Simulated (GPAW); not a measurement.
Consider AgClO4 (I-42m).

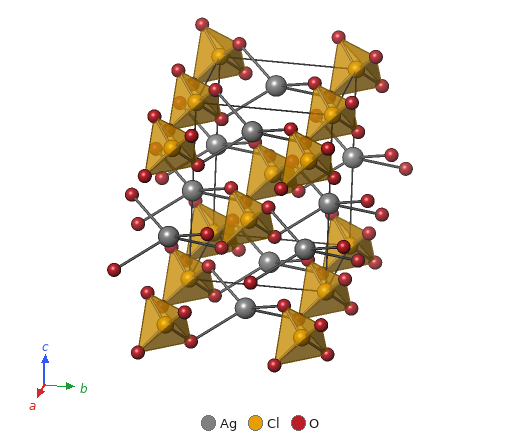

The structure (silver grey, chlorine orange, oxygen red). 2×1×1 conventional cells are drawn. Some periodic images of atoms are drawn too.

```
Ag Cl O
1.0
    -2.48800    2.48800    3.37300
     2.48800   -2.48800    3.37300
     2.48800    2.48800   -3.37300
Ag Cl O
1 1 4
Direct
  0.50000 0.50000 0.00000
  0.00000 0.00000 0.00000
  0.03940 0.70880 0.00000
  0.96060 0.96060 0.66940
  0.70880 0.03940 0.00000
  0.29120 0.29120 0.33060
```

Absorber: atom 3, with 1 Cl at 1.44 Å (terminal, site symmetry m). Method: GPAW, LDA, full core hole (charged cell), 24-atom cell with 7.0 Å between holes, 4×4×4 k points, dipole transitions, Gaussian full width 0.9 eV up to 4 eV, rising linearly to 3.5 eV at 25 eV.

**Question.** Predict the near-edge structure at the O K edge.

Main maxima up to 24 eV above the zero (height): 0.7 eV (3.88), 2.6 eV (3.33), 4.6 eV (0.54), 6.8 eV (0.78), 11.0 eV (1.09) and 19.9 eV (0.88). A K edge sees empty p states on the absorber. The total-energy difference plus the lowest empty eigenvalue puts the zero at 536.85 eV. One term is added: -8.83 eV, since the hole is spin-paired here and a spin-polarised one costs that much less in the free atom (computed apart). The photon energy is then 528.01 eV. The functional and the charged cell's background leave an error in such absolute values: in the free atom LDA prices this hole 4.1 eV below PBE (computed apart), and PBE is itself good to a few eV.

The O K spectrum (energy from the lowest empty level; intensity scaled to a mean of 1 over the first 20 eV; polarised curves are means over the symmetry-equivalent atoms):

| E (eV) | isotropic | ε ⊥ c | ε ∥ c |
| --- | --- | --- | --- |
| -2.0 | 0.00 | 0.00 | 0.00 |
| -0.5 | 0.09 | 0.08 | 0.10 |
| 1.0 | 3.45 | 3.28 | 3.79 |
| 2.5 | 3.28 | 3.67 | 2.51 |
| 4.0 | 0.35 | 0.35 | 0.36 |
| 5.5 | 0.40 | 0.43 | 0.34 |
| 7.0 | 0.77 | 0.65 | 1.01 |
| 8.5 | 0.44 | 0.46 | 0.41 |
| 10.0 | 0.90 | 1.08 | 0.53 |
| 11.5 | 1.03 | 1.11 | 0.86 |
| 13.0 | 0.56 | 0.53 | 0.62 |
| 14.5 | 0.45 | 0.41 | 0.52 |
| 16.0 | 0.48 | 0.46 | 0.53 |
| 17.5 | 0.67 | 0.66 | 0.70 |
| 19.0 | 0.85 | 0.84 | 0.89 |
| 20.5 | 0.87 | 0.83 | 0.96 |
| 22.0 | 0.78 | 0.74 | 0.87 |
| 23.5 | 0.68 | 0.67 | 0.71 |
| 25.0 | 0.61 | 0.62 | 0.60 |
| 26.5 | 0.58 | 0.59 | 0.55 |
| 28.0 | 0.57 | 0.59 | 0.54 |
| 29.5 | 0.58 | 0.59 | 0.56 |
| 31.0 | 0.58 | 0.59 | 0.57 |

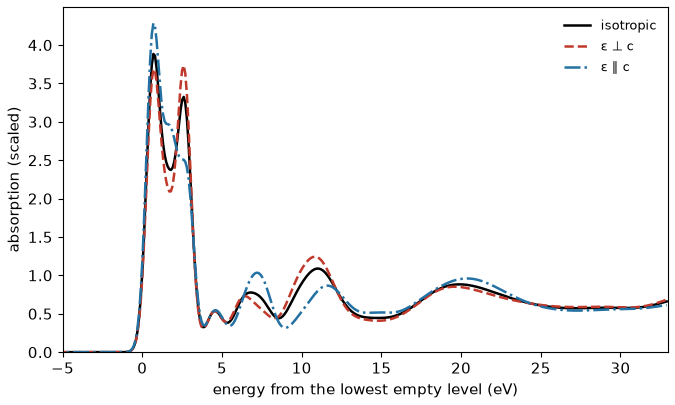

The O K edge.

The mesh is coarse (0.25 Å⁻¹ between points), so small maxima may be mesh ripples. The structure is a published determination, not relaxed.

Wall times in the study that this comes from, which may hold more runs than are used here (GPAW, LDA, AgClO4, cutoff 500 eV), all on 4 MPI ranks of Arm Neoverse V2, shared host:

| run | atoms | k-mesh | spectrum's k-mesh | empty bands | core hole | wall time |
| --- | --- | --- | --- | --- | --- | --- |
| SCF | 6 | 7×7×7 | – | – | – | 39 s |
| core-level spectrum | 6 | 7×7×7 | 6×6×6 | 53 | – | 89 s |
| SCF | 24 | 3×3×3 | – | – | – | 94 s |
| core-level spectrum | 24 | 3×3×3 | 4×4×4 | 201 | FCH | 12 min |
| core-level spectrum | 24 | 3×3×3 | 4×4×4 | 201 | XCH | 12 min |

[Banner, clock and machine lines of the logs are left out without a mark of their own.]

[Logs are printed without paths, hosts, clocks, repeated set-up lines and the standing remarks that a program may print on its own settings, such as how far it seeks lower states.]

[Hosts, paths, dates, database ids (printed as entryN), source tags and the programs' standing remarks are cut or masked in the printed files.]

[Lists of maxima count a maximum above −3 eV only where it reaches 4 % of the highest in the window and stands out from its surroundings by 2 % of it (1.5 % where it reaches 55 %); shoulders and weaker maxima are passed over, and of the rest the first, up to two pre-edge ones and the few strongest are named.]
